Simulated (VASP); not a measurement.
Single-point calculation of KMnO3 (part 1 of 2)

KMnO3 (5 atoms in the cell), computed with Kohn-Sham DFT of a periodic cell, PBE, VASP PAW PBE potentials, minimal, spin-polarised (VASP 6.6.1).

The structure derives from a Materials Project entry. It belongs to a series of runs on one base structure; here: scf = ALGO=Normal IMIX=4 AMIX=0.2 BMIX=1.0 MAXMIX=-45 NELMDL=-5 EDIFF=1e-08 NELM=300 AMIX_MAG=1.6 BMIX_MAG=1.0 empty=6; atoms moved at random by about 0.1 A.

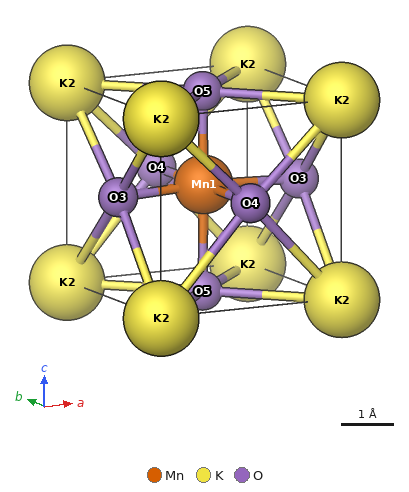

Fig. 1: The input geometry (ball-and-stick view of the cell of the calculation, seen at an oblique angle; atoms are numbered from 1 in the order of the input).

**INCAR**
```
SYSTEM = KMnO3
PREC = Accurate
ENCUT = 500
EDIFF = 1E-8
ISMEAR = 0
SIGMA = 0.05
LREAL = .False.
LASPH = .True.
NELM = 300
ALGO = Normal
ISIF = 2
LWAVE = .False.
LCHARG = .False.
ISPIN = 2
MAGMOM = 4 0 0 0 0
LORBIT = 11
LMAXMIX = 4
GGA = PE
NBANDS = 22
IMIX = 4
AMIX = 0.2
BMIX = 1.0
MAXMIX = -45
NELMDL = -5
AMIX_MAG = 1.6
BMIX_MAG = 1.0
```

**KPOINTS**
```
regular mesh
0
Gamma
  5 5 5
  0 0 0
```

**POSCAR**
```
KMnO3
1.0
    3.9561780000      0.0000000000      0.0000000000
    0.0000000000      3.9561780000      0.0000000000
    0.0000000000      0.0000000000      3.9561780000
Mn K O
1 1 3
Direct
    0.4921040000      0.4898360000      0.5302060000
    0.0018960000     -0.0014860000     -0.0066090000
    0.0243680000      0.4986850000      0.5085170000
    0.5023930000      0.0099580000      0.5218500000
    0.4874840000      0.4908750000     -0.0013240000
```

Machine: 1 thread of Intel Xeon (Granite Rapids), 144 GiB of memory available, shared host.

Run as:
```bash
cat potpaw_PBE.64/Mn/POTCAR potpaw_PBE.64/K_pv/POTCAR potpaw_PBE.64/O/POTCAR > POTCAR
mpirun -np 1 vasp_std > vasp.out
```

**OSZICAR**
```
N       E                     dE             d eps       ncg     rms          rms(c)
DAV:   1     0.301702931477E+03    0.30170E+03   -0.14691E+04  5672   0.145E+03
DAV:   2    -0.115849642847E+01   -0.30286E+03   -0.28655E+03  6218   0.378E+02
DAV:   3    -0.447988768332E+02   -0.43640E+02   -0.41051E+02  7704   0.141E+02
DAV:   4    -0.464303102759E+02   -0.16314E+01   -0.16144E+01  6716   0.279E+01
DAV:   5    -0.464808896774E+02   -0.50579E-01   -0.50567E-01  7172   0.531E+00    0.320E+01
DAV:   6    -0.308960389798E+02    0.15585E+02   -0.25681E+01  7338   0.682E+01    0.179E+01
DAV:   7    -0.312783946660E+02   -0.38236E+00   -0.25729E+00  8294   0.231E+01    0.128E+01
DAV:   8    -0.311877624208E+02    0.90632E-01   -0.48312E-01  8300   0.128E+01    0.109E+01
DAV:   9    -0.311741751495E+02    0.13587E-01   -0.54296E-01  7314   0.121E+01    0.655E+00
DAV:  10    -0.311139006344E+02    0.60275E-01   -0.16642E-01  8226   0.395E+00    0.284E+00
DAV:  11    -0.311167522245E+02   -0.28516E-02   -0.75482E-02  8354   0.211E+00    0.164E+00
DAV:  12    -0.311243493807E+02   -0.75972E-02   -0.26740E-02  7558   0.160E+00    0.937E-01
DAV:  13    -0.311246202381E+02   -0.27086E-03   -0.13126E-02  8312   0.930E-01    0.699E-01
DAV:  14    -0.311248710939E+02   -0.25086E-03   -0.36311E-03  8696   0.799E-01    0.542E-01
DAV:  15    -0.311250695848E+02   -0.19849E-03   -0.28145E-03  8060   0.642E-01    0.334E-01
DAV:  16    -0.311250111325E+02    0.58452E-04   -0.17623E-03  8502   0.474E-01    0.201E-01
DAV:  17    -0.311251805550E+02   -0.16942E-03   -0.44687E-04  8210   0.161E-01    0.202E-01
DAV:  18    -0.311252212799E+02   -0.40725E-04   -0.46900E-04  8512   0.293E-01    0.195E-01
DAV:  19    -0.311252008361E+02    0.20444E-04   -0.33806E-04  8190   0.190E-01    0.173E-01
DAV:  20    -0.311251687030E+02    0.32133E-04   -0.11375E-04  8354   0.106E-01    0.130E-01
DAV:  21    -0.311251853797E+02   -0.16677E-04   -0.19032E-04  8074   0.160E-01    0.936E-02
DAV:  22    -0.311252173403E+02   -0.31961E-04   -0.16476E-04  7840   0.919E-02    0.718E-02
DAV:  23    -0.311252233734E+02   -0.60331E-05   -0.72695E-05  8368   0.763E-02    0.534E-02
DAV:  24    -0.311252261392E+02   -0.27658E-05   -0.13817E-05  8116   0.310E-02    0.500E-02
DAV:  25    -0.311252225883E+02    0.35508E-05   -0.24557E-05  7960   0.521E-02    0.329E-02
DAV:  26    -0.311252273271E+02   -0.47388E-05   -0.19256E-05  7500   0.378E-02    0.260E-02
DAV:  27    -0.311252299149E+02   -0.25878E-05   -0.20670E-05  7720   0.321E-02    0.195E-02
DAV:  28    -0.311252304836E+02   -0.56865E-06   -0.30678E-06  7956   0.123E-02    0.161E-02
DAV:  29    -0.311252310968E+02   -0.61327E-06   -0.32171E-06  8200   0.155E-02    0.158E-02
DAV:  30    -0.311252310078E+02    0.89033E-07   -0.26164E-06  8204   0.180E-02    0.987E-03
DAV:  31    -0.311252310724E+02   -0.64604E-07   -0.99187E-07  8186   0.104E-02    0.493E-03
DAV:  32    -0.311252311093E+02   -0.36865E-07   -0.32504E-07  8028   0.432E-03    0.300E-03
DAV:  33    -0.311252311455E+02   -0.36185E-07   -0.11198E-07  6618   0.289E-03    0.204E-03
DAV:  34    -0.311252311476E+02   -0.21796E-08   -0.39218E-08  5812   0.182E-03
   1 F= -.31125231E+02 E0= -.31120811E+02  d E =-.884002E-02  mag=     2.6401
```

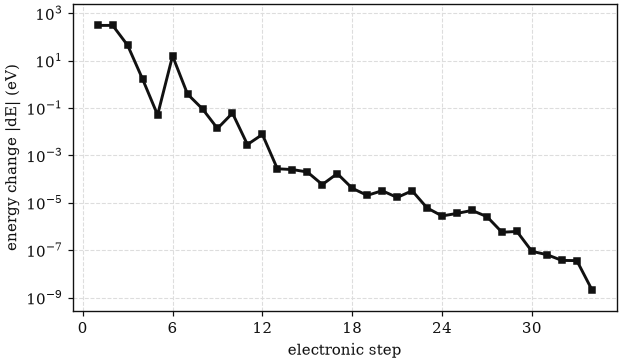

Fig. 2: Convergence of the self-consistent field: energy change |dE| against the electronic step. It takes 34 electronic steps. The density is held fixed in the first few steps, and dE rises again when its update begins.

**Parts of OUTCAR**
```
SYSTEM = KMnO3
   PREC = Accurate
   ENCUT = 500
   EDIFF = 1E-8
   ISMEAR = 0
   LREAL = .False.
   LASPH = .True.
   NELM = 300
   ISIF = 2
   ISPIN = 2
   LORBIT = 11
   GGA = PE
   IMIX = 4
   AMIX = 0.2
   NELMDL = -5
   AMIX_MAG = 1.6

 Found     63 irreducible k-points:

 Following reciprocal coordinates:
            Coordinates               Weight
  0.000000  0.000000  0.000000      1.000000
  0.200000  0.000000  0.000000      2.000000
  0.000000  0.200000  0.000000      2.000000
  0.000000  0.000000  0.200000      2.000000
  0.400000  0.000000  0.000000      2.000000
  0.000000  0.400000  0.000000      2.000000
   k-points           NKPTS =     63   k-points in BZ     NKDIM =     63   number of bands    NBANDS=     22
   number of dos      NEDOS =    301   number of ions     NIONS =      5
   total plane-waves  NPLWV =  27000
   dimension x,y,z NGX =    30 NGY =   30 NGZ =   30
   dimension x,y,z NGXF=    60 NGYF=   60 NGZF=   60
   ions per type =               1   1   3
   NGX,Y,Z   is equivalent  to a cutoff of  12.61, 12.61, 12.61 a.u.
   NGXF,Y,Z  is equivalent  to a cutoff of  25.21, 25.21, 25.21 a.u.
 SYSTEM =  KMnO3
   PREC   = accura    normal or accurate (medium, high low for compatibility)
   ISTART =      0    job   : 0-new  1-cont  2-samecut
   ICHARG =      2    charge: 1-file 2-atom 10-const
   ISPIN  =      2    spin polarized calculation?
   LNONCOLLINEAR =      F non collinear calculations
   LSORBIT =      F    spin-orbit coupling
   LASPH  =      T    aspherical Exc in radial PAW
   ENCUT  =  500.0 eV  36.75 Ry    6.06 a.u.   7.21  7.21  7.21*2*pi/ulx,y,z
   NELM   =    300;   NELMIN=  2; NELMDL= -5     # of ELM steps
   EDIFF  = 0.1E-07   stopping-criterion for ELM
   LREAL  =      F    real-space projection
   EDIFFG = 0.1E-06   stopping-criterion for IOM
   NSW    =      0    number of steps for IOM
   IBRION =     -1    ionic relax: 0-MD 1-quasi-New 2-CG
   NFREE  =      0    steps in history (QN), initial steepest desc. (CG)
   ISIF   =      2    stress and relaxation
   ISYM   =      2    0-nonsym 1-usesym 2-fastsym
   POTIM  = 0.5000    time-step for ionic-motion
   TEBEG  =    0.0;   TEEND  =   0.0 temperature during run
   PSTRESS=    0.0 pullay stress
   NELECT =      32.0000    total number of electrons
   NUPDOWN=      -1.0000    fix difference up-down
   EMIN   =  10.00;   EMAX   =-10.00  energy-range for DOS
   EFERMI =   0.00;   METHOD = LEGACY
   ISMEAR =     0;   SIGMA  =   0.05  broadening in eV -4-tet -1-fermi 0-gaus
   EFERMI_NEDOS =   21; number of points for ismear=-14 and -15
   IALGO  =     38    algorithm
   IMIX   =      4    mixing-type and parameters
     AMIX     =   0.20;   BMIX     =  1.00
     AMIX_MAG =   1.60;   BMIX_MAG =  1.00
  volume/ion in A,a.u.               =      12.38        83.57
  Fermi-wavevector in a.u.,A,eV,Ry     =   1.313759  2.482644 23.483144  1.725962
  Thomas-Fermi vector in A             =   2.444059
   LORBIT       =     11    0 simple, 1 ext, 2 COOP (PROOUT), +10 PAW based schemes
   GGA     = PE    functional components
   LHFCALC =     F    Hartree Fock is set to
   AEXX    =    0.0000 exact exchange contribution
   IVDW    =     0    specifies the selected vdW correction
   LEPSILON=     F    determine dielectric tensor
   LRPA    =     F    only Hartree local field effects (RPA)
 spin polarized calculation
 Gauss-broadening in eV      SIGMA  =   0.05
  energy-cutoff  :      500.00
  volume of cell :       61.92
 maximum number of plane-waves:      1594
 NGX is ok and might be reduce to    30
   NGX = 15   NGY = 15   NGZ = 15

 number of electron      32.0000001 magnetization       2.6401099

 Free energy of the ion-electron system (eV)
  ---------------------------------------------------
  ext. energy  EPLUGINS =         0.00000000
  ---------------------------------------------------
  free energy    TOTEN  =       -31.12523115 eV

  energy without entropy =      -31.11639112  energy(sigma->0) =      -31.12081114

 E-fermi :  -0.3097     XC(G=0): -10.4976     alpha+bet : -9.2070

 val. band max:       -0.3140760227   @ k =  -0.4000   0.2000   0.4000
 cond. band min:      -0.2942457934   @ k =   0.4000  -0.4000   0.4000
 fundamental gap:      0.0198302293
 Fermi energy:        -0.3096892541

 spin component 1

 k-point     1 :       0.0000    0.0000    0.0000
  band No.  band energies     occupation
      1     -17.9312      1.00000
      2     -16.7616      1.00000
      3     -16.7444      1.00000
      4     -10.7412      1.00000
      5     -10.7167      1.00000
      6     -10.7078      1.00000
      7      -3.7524      1.00000
      8      -3.6928      1.00000
      9      -3.6698      1.00000
     10      -2.7793      1.00000
     11      -2.7087      1.00000
     12      -2.6328      1.00000
     13      -1.5956      1.00000
     14      -1.4035      1.00000
     15      -1.3102      1.00000
     16      -1.1626      1.00000
     17      -0.9790      1.00000
     18      -0.6699      1.00000
     19      -0.2501      0.04605
     20      -0.1819      0.00015
     21       6.8321      0.00000
     22       8.2982      0.00000

 k-point     2 :       0.2000    0.0000    0.0000
  band No.  band energies     occupation
      1     -17.8467      1.00000
      2     -16.7990      1.00000
      3     -16.7380      1.00000
      4     -10.7202      1.00000
      5     -10.6920      1.00000
      6     -10.6539      1.00000
      7      -4.4711      1.00000
      8      -3.7393      1.00000
      9      -3.6843      1.00000
     10      -3.0608      1.00000
     11      -3.0128      1.00000
     12      -2.6336      1.00000
     13      -1.8014      1.00000
     14      -1.4552      1.00000
     15      -1.3741      1.00000
     16      -1.0286      1.00000
     17      -0.8066      1.00000
     18      -0.6676      1.00000
     19      -0.2321      0.01412
     20       0.6239      0.00000
     21       7.5594      0.00000
     22       8.7540      0.00000

 k-point     3 :       0.0000    0.2000    0.0000
  band No.  band energies     occupation
      1     -17.8467      1.00000
      2     -16.7861      1.00000
      3     -16.7511      1.00000
      4     -10.7050      1.00000
      5     -10.6869      1.00000
      6     -10.6746      1.00000
      7      -4.3747      1.00000
      8      -3.7571      1.00000
      9      -3.6734      1.00000
     10      -3.0688      1.00000
     11      -3.0526      1.00000
     12      -2.7058      1.00000
     13      -1.7735      1.00000
     14      -1.5637      1.00000
     15      -1.4417      1.00000
     16      -0.9007      1.00000
     17      -0.8241      1.00000
     18      -0.6841      1.00000
     19      -0.1923      0.00045
     20       0.6750      0.00000
     21       7.5620      0.00000
     22       8.7823      0.00000

 k-point     4 :       0.0000    0.0000    0.2000
  band No.  band energies     occupation
      1     -17.8412      1.00000
      2     -16.8061      1.00000
      3     -16.7348      1.00000
      4     -10.7198      1.00000
      5     -10.6959      1.00000
      6     -10.6523      1.00000
      7      -4.4779      1.00000
      8      -3.7191      1.00000
      9      -3.6762      1.00000
     10      -3.0802      1.00000
     11      -3.0158      1.00000
     12      -2.6746      1.00000
     13      -1.8390      1.00000
     14      -1.5569      1.00000
     15      -1.3133      1.00000
     16      -1.0020      1.00000
     17      -0.7784      1.00000
     18      -0.5758      1.00000
     19      -0.2128      0.00307
     20       0.5911      0.00000
     21       7.5622      0.00000
     22       8.7614      0.00000
```

Timing: the PBE single point behind this (5 atoms in its input) took 3.1 min (wall time) on one MPI rank of Intel Xeon 6975P-C (Granite Rapids). The machine was shared with other jobs.
